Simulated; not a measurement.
**SiH4SeO3: single-point calculation**

System: SiH4SeO3.
Method: UKS B3LYP/def2-mTZVPP.

The geometry comes from this level: PBE0-D4/def2-TZVP.

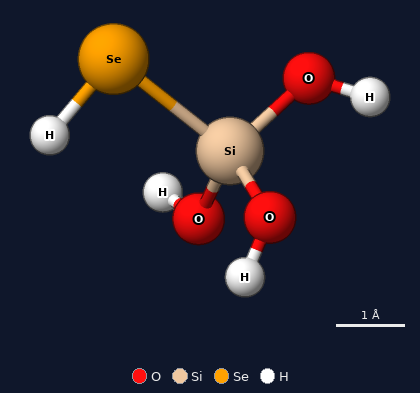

Fig. 1: The input geometry (ball-and-stick view, seen at a tilt). Bond lengths as drawn: H–O 0.96 Å, H–Se 1.47 Å, O–Si 1.63 to 1.64 Å and Se–Si 2.27 Å.

Results in brief

- outcome: converged
- total energy: −79442.6953 eV
- SCF solution under orbital rotations: stable
- hardware: 4 threads of Arm Neoverse V1, 23 GiB of memory available, shared host
- wall time: 9.5 s (CPU time 36 s)
- peak memory: 1.1 GiB

Input file
```yaml
crystal:
  periodic: [false, false, false]
  atoms:
    - {symbol: O, position_ang: [-0.635250, 0.736390, -1.154628]}
    - {symbol: Si, position_ang: [0.222051, -0.084962, -0.028481]}
    - {symbol: O, position_ang: [1.838467, -0.069388, -0.218566]}
    - {symbol: O, position_ang: [-0.276096, -1.632444, -0.160413]}
    - {symbol: Se, position_ang: [-0.024367, 0.890650, 2.004064]}
    - {symbol: H, position_ang: [-0.597302, 1.693349, -1.106667]}
    - {symbol: H, position_ang: [2.216925, -0.785621, -0.732626]}
    - {symbol: H, position_ang: [-1.173388, -1.772604, -0.467233]}
    - {symbol: H, position_ang: [-1.482539, 0.978329, 1.847350]}
basis:
  gaussian: {orbitals: def2-mTZVPP}
magnetization: {spin_polarized: true, initial_magnetization: 0}
hamiltonian: {xc: {name: B3LYP}}
accuracy: high
```

Run as:
```bash
dft run in.yaml --threads 4 --pin off --events-out ev --progress --plain --max-ram 10444MiB
```

What the program printed
```
Functional definition: B3LYP
  name "B3LYP"
  cite "Stephens, Devlin, Chabalowski & Frisch, J. Phys. Chem. 98, 11623 (1994) doi:10.1021/j100096a001"
  cite "Becke, Phys. Rev. A 38, 3098 (1988) doi:10.1103/PhysRevA.38.3098"
  cite "Lee, Yang & Parr, Phys. Rev. B 37, 785 (1988) doi:10.1103/PhysRevB.37.785"
  cite "Vosko, Wilk & Nusair, Can. J. Phys. 58, 1200 (1980) doi:10.1139/p80-159"
  parameter a0 = 0.2
  parameter ax = 0.72
  parameter ac = 0.81
  exchange = (1 - a0 - ax)*slater_x + ax*b88_x + a0*exact_x
  correlation = (1 - ac)*vwn_rpa_c + ac*lyp_c
2987 factors; integrals over basis functions are off by at most 1.8e-8 eV
mean field evaluation 1: about -79429.9113 eV, gradient 6.5e1 eV
mean field evaluation 2: about -79405.8839 eV, gradient 1.0e2 eV
mean field evaluation 4: about -79442.5114 eV, gradient 3.1e0 eV
mean field evaluation 8: about -79442.6948 eV, gradient 3.7e-1 eV
mean field evaluation 16: about -79442.6953 eV, gradient 2.0e-4 eV
mean field -79442.69525872 eV, -2919.4652025650 hartree, gradient 1.0e-7 eV, S^2 0.000000; 0 other end points of the search recorded, 0 dependent functions left out
reference -79442.69529771 eV, -2919.4652039981 hartree; 38, 38 occupied and 117, 117 virtual orbitals, 2987 factors
Total energy: -79442.69529771 eV, -2919.4652039981 hartree
```
